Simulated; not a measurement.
# SbAs4Au: one candidate of a structure search, part 3 of 3

The task: take a trial cell of SbAs4Au to zero force and stress.

DFT PBE, scalar-relativistic, plane waves, PAW.

## 4. Full relaxation

The end of the coarse run is made exact in the group found at a tolerance of 0.06 Å and reduced to its primitive cell.

input.yaml

```yaml
crystal:
  lattice:
    - [0.0, 3.9784177021, 3.9784177021]
    - [3.9784177021, 0.0, 3.9784177021]
    - [3.9784177021, 3.9784177021, 0.0]
  atoms:
    - { symbol: Sb, position: [0.0, 0.0, 0.0] }
    - { symbol: As, position: [0.6243614697, 0.6243614697, 0.1269155909] }
    - { symbol: As, position: [0.6243614697, 0.1269155909, 0.6243614697] }
    - { symbol: As, position: [0.1269155909, 0.6243614697, 0.6243614697] }
    - { symbol: As, position: [0.6243614697, 0.6243614697, 0.6243614697] }
    - { symbol: Au, position: [0.25, 0.25, 0.25] }
basis:
  ecutwfc: 420
kpoints:
  mp_grid: { grid: [8, 8, 8] }
hamiltonian:
  xc: pbe
scf:
  occupations: { method: gaussian, width: 0.1 }
output:
  forces: true
  stress: true
  eigenvalues: true
  write_density: true
  write_potential: true
  elf: true
  volumetric_format: npy
relax:
  adjacent_minimum: "off"
  f_tol: 0.01
  max_steps: 80
  cell: { stress_tol: 0.05 }
```

Run with:

```console
dft run input.yaml --threads 1 --pin off --max-ram 2048MiB --backend cpu --events-out ev --progress --plain --runs-dir out
```

What it wrote:

```text
Warning: RAYON_NUM_THREADS=1 ignored (pool sized by the plan → 1); use --threads N
Engine: dft, aarch64-unknown-linux-gnu
Pseudopotentials: kind: paw
Pseudopotential: Sb, paw, valence charge 15, recommended cutoff 420 eV (normal), Sb.paw
Pseudopotential: As, paw, valence charge 15, recommended cutoff 420 eV (normal), As.paw
Pseudopotential: Au, paw, valence charge 19, recommended cutoff 420 eV (normal), Au.paw
Functional definition: PBE
  parameter kappa = 0.804
  parameter beta = 0.06672455060314922
  exchange = pbe_x(kappa = kappa, mu = beta*pi^2/3)
  correlation = pbe_c(beta = beta)
Crystal: 6 atoms, lattice volume = 125.939 Å³
Basis set: ecut = 420 eV, 2445 PW (Γ), exchange–correlation on 80×80×80 points (8 copies of the dense FFT grid, shifted against one another)
Bands: 57, of which v1, the nominal top of the filled ones, is band 47 counted from 1 (46 counted from 0)
Symmetry: 24 space group operations
Space group: F-43m (ITA 216), of the structure as read, at distance tolerance 5.0e-5 Å
k-points: 29 of 512 (time reversal used)
Non-local potential: Sb, projectors of the file, l = 0: 2, l = 1: 2, l = 2: 2, l = 3: 2
Non-local potential: As, projectors of the file, l = 0: 2, l = 1: 2, l = 2: 3, l = 3: 1
Non-local potential: Au, projectors of the file, l = 0: 3, l = 1: 2, l = 2: 2, l = 3: 1
PAW form: soft (Blöchl's): semilocal exchange-correlation on the pseudo side does not see the compensation charge
PAW one-centre angular grid: Sb, 590 points (default); XC on 64 Gauss nodes
PAW one-centre angular grid: As, 590 points (default); XC on 64 Gauss nodes
PAW one-centre angular grid: Au, 590 points (default); XC on 64 Gauss nodes
Initial density: superposition of atomic densities (neutral atoms: chi_scale 0, normalization atom), corrected by the library's trained network
Initial wavefunctions: pseudopotential atomic-orbital guess
Functional: x = pbe(κ = 0.804, μ = 0.2195149727645171), c = pbe(β = 0.06672455060314922)
SCF iter   1: F=—  HF=-39055.238843 eV  |F-HF|=—  |Δ(HF+E_count)|=         —  Δρ=2.97e-3  dr2=2.86e-2  ethr=1.77e-3  ⟨swp⟩=7.5  Hψ=6002  notcnv=0  defer=5
preconditioner: auto → Kerker (q_TF=auto, 2.598 Å⁻¹)  [metal: Δε(μ)=0.096 eV  Ē_g=8.237 eV  σ=0.100 eV  W_gap=0.48  n_scr=26 (ndim 8)  ℏωp=19.9 eV  f_vac=0.000  D(μ)=3.70/eV (n_scr^D=26)]
SCF iter   2: F=—  HF=-39055.234891 eV  |F-HF|=—  |Δ(HF+E_count)|=   3.95e-3  Δρ=1.34e-3  dr2=5.96e-3  ethr=3.04e-5  ⟨swp⟩=2.0  Hψ=2240  notcnv=0  defer=6
preconditioner: auto → Resta (q_TF=auto, 2.598 Å⁻¹)  ε∞=6.8  [insulator: Δε(μ)=0.103 eV  Ē_g=8.218 eV  σ=0.100 eV  W_gap=0.51  n_scr=26 (ndim 8)  ℏωp=19.9 eV  f_vac=0.000  D(μ)=3.66/eV (n_scr^D=26)  ε∞_Penn≈6.8]
SCF iter   3: F=—  HF=-39055.233889 eV  |F-HF|=—  |Δ(HF+E_count)|=   1.00e-3  Δρ=4.97e-4  dr2=5.56e-4  ethr=6.34e-6  ⟨swp⟩=2.0  Hψ=1760  notcnv=0  defer=6
SCF iter   4: F=—  HF=-39055.233803 eV  |F-HF|=—  |Δ(HF+E_count)|=   8.61e-5  Δρ=1.01e-4  dr2=1.25e-5  ethr=5.91e-7  ⟨swp⟩=2.0  Hψ=2947  notcnv=0  defer=6
SCF iter   5: F=—  HF=-39055.233804 eV  |F-HF|=—  |Δ(HF+E_count)|=   1.35e-6  Δρ=2.56e-5  dr2=1.20e-6  ethr=1.33e-8  ⟨swp⟩=2.0  Hψ=1973  notcnv=0  defer=6
SCF iter   6: F=-39055.233804 eV  HF=-39055.233804 eV  |F-HF|=6.77e-8  |Δ(HF+E_count)|=   5.10e-8  Δρ=7.03e-6  dr2=6.27e-8  ethr=1.06e-10  ⟨swp⟩=10.5  Hψ=11156  notcnv=0
SCF 1 converged in 6 iterations: F = -39055.233804 eV  dr2 = 6.27e-8
relax step   1: F+E_penalty+E_count = -39055.23380430 eV  Δ(F+E_penalty+E_count) = +0.000e0 eV  max|allowed force component| = 6.495e-2 eV/Å  Δτ_max = 0.0000 Å  P = +1.008 GPa  Ω = 125.939 Å³  (6 SCF iters, dr2 threshold 1.00e-7 eV, accepted)
Crystal: 6 atoms, lattice volume = 128.705 Å³
Basis set: ecut = 420 eV, 2565 PW (Γ), exchange–correlation on 80×80×80 points (8 copies of the dense FFT grid, shifted against one another)
Initial density: handed on by an earlier stage of this run
Initial wavefunctions: those handed on with the density
iter 1 solved again at ethr=1.17e-5 eV; its pass at ethr=3.10e-3 eV (dr2=1.10e-2 eV) is discarded
SCF iter   1: F=—  HF=-39055.244385 eV  |F-HF|=—  |Δ(HF+E_count)|=         —  Δρ=1.76e-3  dr2=1.12e-2  ethr=1.17e-5  ⟨swp⟩=1.4  Hψ=7531  notcnv=0
preconditioner: auto → Kerker (q_TF=auto, 2.589 Å⁻¹)  [metal: Δε(μ)=0.033 eV  Ē_g=8.109 eV  σ=0.100 eV  W_gap=0.18  n_scr=26 (ndim 8)  ℏωp=19.6 eV  f_vac=0.000  D(μ)=3.35/eV (n_scr^D=14)]
SCF iter   2: F=—  HF=-39055.242520 eV  |F-HF|=—  |Δ(HF+E_count)|=   1.86e-3  Δρ=7.64e-4  dr2=2.33e-3  ethr=1.17e-5  ⟨swp⟩=2.0  Hψ=1792  notcnv=0
SCF iter   3: F=—  HF=-39055.242059 eV  |F-HF|=—  |Δ(HF+E_count)|=   4.61e-4  Δρ=3.32e-4  dr2=3.81e-4  ethr=2.48e-6  ⟨swp⟩=1.9  Hψ=1742  notcnv=0
SCF iter   4: F=—  HF=-39055.241969 eV  |F-HF|=—  |Δ(HF+E_count)|=   9.02e-5  Δρ=7.99e-5  dr2=1.42e-5  ethr=4.05e-7  ⟨swp⟩=2.0  Hψ=3021  notcnv=0
SCF iter   5: F=—  HF=-39055.241962 eV  |F-HF|=—  |Δ(HF+E_count)|=   7.15e-6  Δρ=4.44e-5  dr2=3.44e-6  ethr=1.52e-8  ⟨swp⟩=2.0  Hψ=2873  notcnv=0
SCF iter   6: F=-39055.241962 eV  HF=-39055.241962 eV  |F-HF|=1.18e-7  |Δ(HF+E_count)|=   4.51e-7  Δρ=1.41e-5  dr2=3.21e-7  ethr=6.38e-10  ⟨swp⟩=7.0  Hψ=11318  notcnv=0
SCF 2 converged in 6 iterations: F = -39055.241962 eV  dr2 = 3.21e-7
relax step   2: F+E_penalty+E_count = -39055.24196151 eV  Δ(F+E_penalty+E_count) = -8.157e-3 eV  max|allowed force component| = 5.818e-2 eV/Å  Δτ_max = 0.0121 Å  P = -0.552 GPa  Ω = 128.705 Å³  energy of the carried Pulay correction = -5.488e-4 eV  (6 SCF iters, dr2 threshold 6.00e-7 eV, accepted)
Crystal: 6 atoms, lattice volume = 128.164 Å³
iter 1 solved again at ethr=1.26e-6 eV; its pass at ethr=3.10e-3 eV (dr2=1.18e-3 eV) is discarded
SCF iter   1: F=—  HF=-39055.247996 eV  |F-HF|=—  |Δ(HF+E_count)|=         —  Δρ=7.96e-4  dr2=1.37e-3  ethr=1.26e-6  ⟨swp⟩=2.6  Hψ=6840  notcnv=0
preconditioner: auto → Kerker (q_TF=auto, 2.591 Å⁻¹)  [metal: Δε(μ)=0.065 eV  Ē_g=8.115 eV  σ=0.100 eV  W_gap=0.34  n_scr=26 (ndim 8)  ℏωp=19.7 eV  f_vac=0.000  D(μ)=3.01/eV (n_scr^D=14)]
SCF iter   2: F=—  HF=-39055.247838 eV  |F-HF|=—  |Δ(HF+E_count)|=   1.58e-4  Δρ=4.70e-4  dr2=4.92e-4  ethr=1.26e-6  ⟨swp⟩=1.2  Hψ=1658  notcnv=0
SCF iter   3: F=—  HF=-39055.247743 eV  |F-HF|=—  |Δ(HF+E_count)|=   9.49e-5  Δρ=1.33e-4  dr2=4.99e-5  ethr=5.23e-7  ⟨swp⟩=2.0  Hψ=2018  notcnv=0
SCF iter   4: F=—  HF=-39055.247732 eV  |F-HF|=—  |Δ(HF+E_count)|=   1.11e-5  Δρ=3.72e-5  dr2=2.01e-6  ethr=5.31e-8  ⟨swp⟩=2.1  Hψ=2902  notcnv=0
SCF iter   5: F=-39055.247731 eV  HF=-39055.247731 eV  |F-HF|=1.12e-7  |Δ(HF+E_count)|=   9.25e-7  Δρ=1.91e-5  dr2=3.74e-7  ethr=6.38e-10  ⟨swp⟩=10.3  Hψ=13747  notcnv=0
SCF 3 converged in 5 iterations: F = -39055.247731 eV  dr2 = 3.74e-7
relax step   3: F+E_penalty+E_count = -39055.24773051 eV  Δ(F+E_penalty+E_count) = -5.769e-3 eV  max|allowed force component| = 4.148e-2 eV/Å  Δτ_max = 0.0126 Å  P = -0.177 GPa  Ω = 128.164 Å³  energy of the carried Pulay correction = -4.424e-4 eV  (5 SCF iters, dr2 threshold 6.00e-7 eV, accepted)
[... 11 lines left out ...]
relax step   4: F+E_penalty+E_count = -39055.25047407 eV  Δ(F+E_penalty+E_count) = -2.744e-3 eV  max|allowed force component| = 2.484e-2 eV/Å  Δτ_max = 0.0329 Å  P = +0.303 GPa  Ω = 128.003 Å³  energy of the carried Pulay correction = -4.107e-4 eV  (7 SCF iters, dr2 threshold 1.08e-7 eV, accepted)
[... 9 lines left out ...]
relax step   5: F+E_penalty+E_count = -39055.25142034 eV  Δ(F+E_penalty+E_count) = -9.463e-4 eV  max|allowed force component| = 9.587e-4 eV/Å  Δτ_max = 0.0081 Å  P = +0.007 GPa  Ω = 128.312 Å³  energy of the carried Pulay correction = -4.715e-4 eV  (5 SCF iters, dr2 threshold 2.30e-7 eV, accepted)
Initial wavefunctions: pseudopotential atomic-orbital guess (no wavefunctions were taken with the density)
iter 1 solved again at ethr=3.23e-8 eV; its pass at ethr=3.10e-3 eV (dr2=3.04e-5 eV) is discarded
SCF iter   1: F=—  HF=-39055.251821 eV  |F-HF|=—  |Δ(HF+E_count)|=         —  Δρ=9.74e-5  dr2=4.99e-7  ethr=3.23e-8  ⟨swp⟩=4.0  Hψ=10302  notcnv=0
preconditioner: auto → Kerker (q_TF=auto, 2.590 Å⁻¹)  [metal: Δε(μ)=0.052 eV  Ē_g=8.132 eV  σ=0.100 eV  W_gap=0.28  n_scr=26 (ndim 8)  ℏωp=19.7 eV  f_vac=0.000  D(μ)=2.50/eV (n_scr^D=14)]
SCF iter   2: F=—  HF=-39055.251867 eV  |F-HF|=—  |Δ(HF+E_count)|=   4.65e-5  Δρ=5.00e-5  dr2=1.90e-7  ethr=5.31e-10  ⟨swp⟩=2.0  Hψ=2889  notcnv=0
SCF iter   3: F=—  HF=-39055.251883 eV  |F-HF|=—  |Δ(HF+E_count)|=   1.51e-5  Δρ=1.32e-5  dr2=3.19e-8  ethr=2.02e-10  ⟨swp⟩=1.0  Hψ=1653  notcnv=0
SCF iter   4: F=—  HF=-39055.251884 eV  |F-HF|=—  |Δ(HF+E_count)|=   9.90e-7  Δρ=2.48e-6  dr2=3.81e-9  ethr=3.39e-11  ⟨swp⟩=3.0  Hψ=3039  notcnv=0
SCF iter   5: F=—  HF=-39055.251884 eV  |F-HF|=—  |Δ(HF+E_count)|=   2.94e-8  Δρ=5.78e-7  dr2=5.88e-10  ethr=4.05e-12  ⟨swp⟩=2.0  Hψ=2075  notcnv=0
SCF iter   6: F=-39055.251884 eV  HF=-39055.251884 eV  |F-HF|=2.91e-11  |Δ(HF+E_count)|=  7.28e-11  Δρ=1.65e-7  dr2=2.27e-11  ethr=1.00e-12  ⟨swp⟩=5.0  Hψ=8135  notcnv=0
SCF 6 converged in 6 iterations: F = -39055.251884 eV  dr2 = 2.27e-11
relax step   6: F+E_penalty+E_count = -39055.25188360 eV  Δ(F+E_penalty+E_count) = -4.633e-4 eV  max|allowed force component| = 9.120e-4 eV/Å  Δτ_max = 0.0000 Å  P = +0.006 GPa  Ω = 128.312 Å³  stress off target by 6.42e-3 GPa  SCF on the basis re-selected at this cell (its energy is not comparable with the rows above)  (6 SCF iters)
basis re-selected at this cell: Δ(F+E_penalty+E_count) = -4.633e-4 eV, ΔP = -0.000 GPa vs the last step (what re-selecting the basis moved, of the pressure what is left beyond the Pulay correction that the steps carried, after the strain that the cell walked since its last selection, with what the two solves' SCF thresholds leave and, on support functions, any second-order correction that the steps lacked; it is no measure of the basis error at this ecutwfc). This SCF's stress stands 6.42e-3 GPa from its target on what of the cell is left free (relax.cell.stress_tol is 5.00e-2 GPa) and its largest allowed force component is 9.12e-4 eV/Å (relax.f_tol is 1.00e-2 eV/Å): within both
SCF converged after 6 iterations
Free energy (F): -39055.251884 eV
Harris-Foulkes:  -39055.251884 eV  (|F-HF|=2.91e-11)
Internal energy: -39055.239362 eV  (E = F + TS)
E sigma→0 (E₀):  -39055.245623 eV
Entropy (-TS):   -0.012521 eV (-2.087 meV/atom)
Fermi energy:    12.330322 eV
--- Per-component energies (eV) ---
  E_band       = -1320.295249
  E_kinetic    = 1218.173110
  E_local      = -9781.132932  (includes V_loc(G=0)·N_el)
  E_nonlocal   = -2249.271116
  E_hartree    = 5048.301155
  E_xc         = -682.277295
  E_vxc        = -686.502152  (∫ρ·V_xc dr)
  E_paw        = -21616.614850  (= ΣΔE_a)
  E_vpaw       = 81.833815  (= ΣTr[D̂ρ^β])
  E_aug_tail   = 0.001442  (compensation charges beyond the density's cutoff)
  E_ewald      = -10992.418877
  E_smearing   = -0.012521  (= −TS)
  E_closure    = -0.000000  (closes the sum)
  Σ components = -39055.251884   (vs F -39055.251884, Δ=0.00e0)
--- Forces (eV/Å), atoms counted from 1 ---
  atom   1  Sb    -0.00000000    -0.00000000     0.00000000
  atom   2  As    -0.00091202    -0.00091202     0.00091202
  atom   3  As    -0.00091202     0.00091202    -0.00091202
  atom   4  As     0.00091202    -0.00091202    -0.00091202
  atom   5  As     0.00091202     0.00091202     0.00091202
  atom   6  Au     0.00000000    -0.00000000     0.00000000
  max |Σ_I F_I| component: 2.44e-17 eV/Å
--- Stress (GPa, compression-positive) ---
        0.006422       0.000000       0.000000
        0.000000       0.006422       0.000000
        0.000000       0.000000       0.006422
  P = ⅓ Tr σ = 0.0064 GPa (0.064 kbar)
--- Band table (eV; the first three rows and the last of 29) ---
  k-point 0: bands = ["-92.3944", "-43.8496", "-43.8496", "-43.8496", "-23.9405", "-23.9264", "-23.9264", "-23.9242", "-23.9242", "-23.9242", "-23.8968", "-23.8968", "-23.8968", "-23.8818", "-23.8818", "-23.8818", "-23.8795", "-23.8795", "-23.8690", "-23.8690", "-23.8690", "-23.8509", "-23.8509", "-23.8509", "-17.2529", "-17.2529", "-17.2518", "-17.2518", "-17.2518", "-2.1645", "2.8585", "2.8585", "2.8585", "3.5175", "5.5714", "6.9603", "6.9603", "6.9603", "7.9998", "7.9998", "9.5477", "9.5477", "9.5477", "10.8029", "10.8029", "11.1288", "11.4087", "11.4087", "11.4087", "15.7215", "15.7215", "15.7215", "16.6217", "16.6217", "16.6217", "20.4146", "20.5555"]
  k-point 1: bands = ["-92.3944", "-43.8496", "-43.8496", "-43.8496", "-23.9390", "-23.9256", "-23.9256", "-23.9236", "-23.9225", "-23.9225", "-23.8968", "-23.8963", "-23.8963", "-23.8821", "-23.8821", "-23.8818", "-23.8798", "-23.8798", "-23.8711", "-23.8692", "-23.8692", "-23.8530", "-23.8530", "-23.8509", "-17.2529", "-17.2529", "-17.2519", "-17.2518", "-17.2518", "-2.0793", "2.3141", "2.8246", "2.8246", "3.6280", "5.7827", "7.0267", "7.0267", "7.4138", "8.1049", "8.1049", "9.2728", "9.4595", "9.4595", "10.4511", "10.4511", "10.6503", "12.0133", "12.0133", "12.4918", "15.1921", "15.1921", "15.7423", "15.7464", "16.5836", "16.5836", "19.6732", "20.2658"]
  k-point 2: bands = ["-92.3944", "-43.8496", "-43.8496", "-43.8496", "-23.9356", "-23.9250", "-23.9250", "-23.9213", "-23.9165", "-23.9165", "-23.8968", "-23.8951", "-23.8951", "-23.8834", "-23.8834", "-23.8818", "-23.8802", "-23.8802", "-23.8767", "-23.8704", "-23.8704", "-23.8582", "-23.8582", "-23.8509", "-17.2529", "-17.2529", "-17.2518", "-17.2518", "-17.2518", "-1.8352", "1.4359", "2.7472", "2.7472", "3.5696", "6.2581", "7.1714", "7.1714", "8.2650", "8.3839", "8.3839", "9.0310", "9.2134", "9.2134", "10.2864", "10.2864", "10.7121", "12.9200", "12.9200", "13.2477", "13.9682", "13.9682", "14.8758", "15.7941", "16.7759", "16.7759", "18.0509", "19.5887"]
  k-point 28: bands = ["-92.3944", "-43.8496", "-43.8496", "-43.8496", "-23.9225", "-23.9194", "-23.9188", "-23.9144", "-23.9067", "-23.9034", "-23.8952", "-23.8925", "-23.8917", "-23.8879", "-23.8874", "-23.8861", "-23.8849", "-23.8813", "-23.8806", "-23.8788", "-23.8719", "-23.8683", "-23.8653", "-23.8636", "-17.2530", "-17.2528", "-17.2519", "-17.2518", "-17.2516", "-0.7664", "0.0639", "1.6728", "2.2210", "3.6880", "7.3829", "7.4195", "7.9103", "8.8280", "8.8451", "8.8696", "8.9374", "9.1816", "10.6068", "10.6515", "10.9255", "11.2785", "11.3852", "12.9649", "13.1824", "13.5814", "14.4002", "14.5282", "14.6271", "15.1075", "15.5476", "17.0215", "18.5641"]
--- Relaxed structure (5 steps of the walk, 5 accepted, 1 SCFs on fresh bases) ---
  F+E_penalty+E_count = -39055.25188360 eV   max|allowed force component| = 9.120e-4 eV/Å   (the final SCF, on the basis selected at the relaxed cell)
  cell:  # Å, volume = 128.3119 Å³
    - [-1.477661479388609e-33, 4.003246159768134, 4.003246159768134]
    - [4.003246159768134, 1.8916560218576156e-33, 4.003246159768134]
    - [4.003246159768134, 4.003246159768134, -1.827965576429184e-33]
  atoms:
    - { symbol: Sb, position: [3.27025140245041e-19, 1.8168063346946715e-19, -1.816806334694673e-19] }
    - { symbol: As, position: [0.6207695920408094, 0.6207695920408094, 0.1376912238775717] }
    - { symbol: As, position: [0.6207695920408094, 0.1376912238775717, 0.6207695920408094] }
    - { symbol: As, position: [0.1376912238775717, 0.6207695920408094, 0.6207695920408094] }
    - { symbol: As, position: [0.6207695920408094, 0.6207695920408094, 0.6207695920408094] }
    - { symbol: Au, position: [0.25, 0.25, 0.25] }
```

It took 2.3 min on 1 thread of Arm Neoverse V2, shared host; peak memory 0.48 GiB.

Step by step:

| step | E - E(step 1) (eV/cell) | largest force component (eV/Å) | pressure (GPa) | volume (Å³) |
| --- | --- | --- | --- | --- |
| 1 | 0.0000 | 0.0650 | 1.01 | 125.94 |
| 2 | -0.0082 | 0.0582 | -0.55 | 128.71 |
| 3 | -0.0139 | 0.0415 | -0.18 | 128.16 |
| 4 | -0.0167 | 0.0248 | 0.30 | 128.00 |
| 5 | -0.0176 | 0.0010 | 0.01 | 128.31 |
| 6 | -0.0181 | 0.0009 | 0.01 | 128.31 |

Step 1 is the start. Step 6 repeats the geometry before it on a plane-wave basis chosen anew for that cell, so its energy need not be comparable with the rows above.

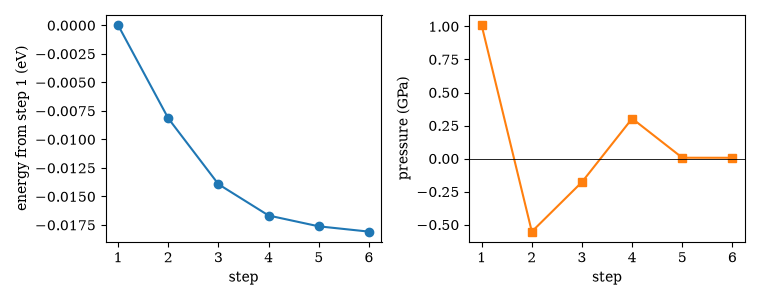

Energy and pressure along the relaxation.

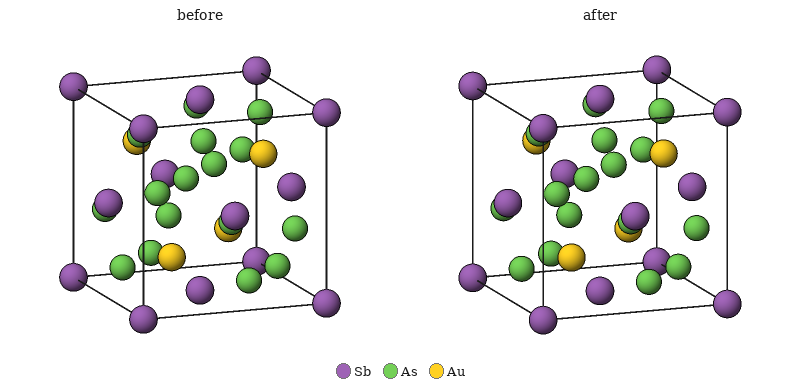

The structure before (left) and after (right) the relaxation, drawn at the same scale. The change is too small to see at this scale.

Lengths and angles in the start's conventional setting:

|  | before | after | change |
| --- | --- | --- | --- |
| a (Å) | 7.957 | 8.006 | +0.6 % |
| b (Å) | 7.957 | 8.006 | +0.6 % |
| c (Å) | 7.957 | 8.006 | +0.6 % |
| volume (Å³/atom) | 20.99 | 21.39 | +1.9 % |
| shortest distance (Å) | 2.799 | 2.735 | -2.3 % |
| space group (0.01 Å) | F-43m | F-43m | same |

Forces and stress were held to the start's 24 operations: a distortion of lower symmetry was not tested.

The maps below are laid out on this run's own conventional cell (a, b, c = 8.006, 8.006, 8.006 Å).

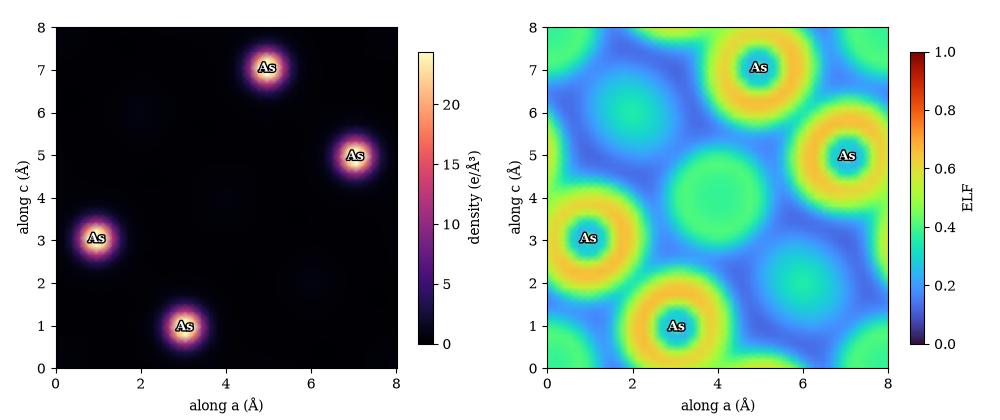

Density (left) and ELF (right) in a lattice plane of the grid's cell (edges 8.01 and 8.01 Å, at 0.121 of the third edge), which holds As. Only atoms in the plane are labelled; the density scale stops at 24.42 e/Å³. Both are smooth fields of the valence electrons: close to the nuclei they are not physical.

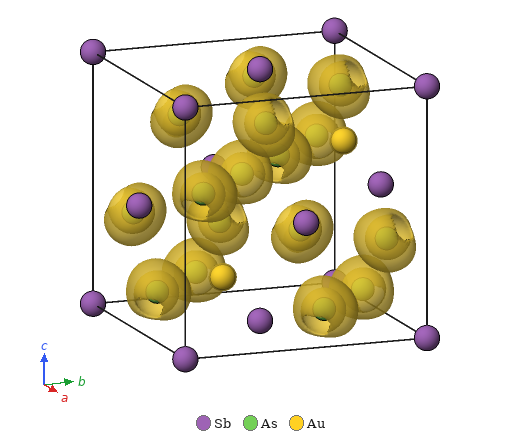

Surface of ELF = 0.61, drawn in one cell.

The highest ELF values outside the cores: 0.67 in the shell around As, 0.8 Å from As.

## 5. Results

What follows sums up all 3 parts. Changes of volume or cell count from the first structure of part 1.

| quantity | value |
| --- | --- |
| symmetry at the end (tolerance 0.05 Å) | space group F-43m (No. 216) |
| conventional cell | a = 8.006 Å, b = 8.006 Å, c = 8.006 Å, α = 90.00°, β = 90.00°, γ = 90.00° |
| volume | 21.39 Å³/atom |
| energy over the elements | +0.52 eV/atom |
| gap on the mesh | none (metal) |

The space group F-43m (No. 216) is kept, and the volume per atom shrinks by 8.0 % from the first guess. The formation energy is positive, so the separate elements lie lower. No finished test with a distortion of lower symmetry is shown, so the end may be a saddle point. The runs treat Au, Sb without spin-orbit coupling.
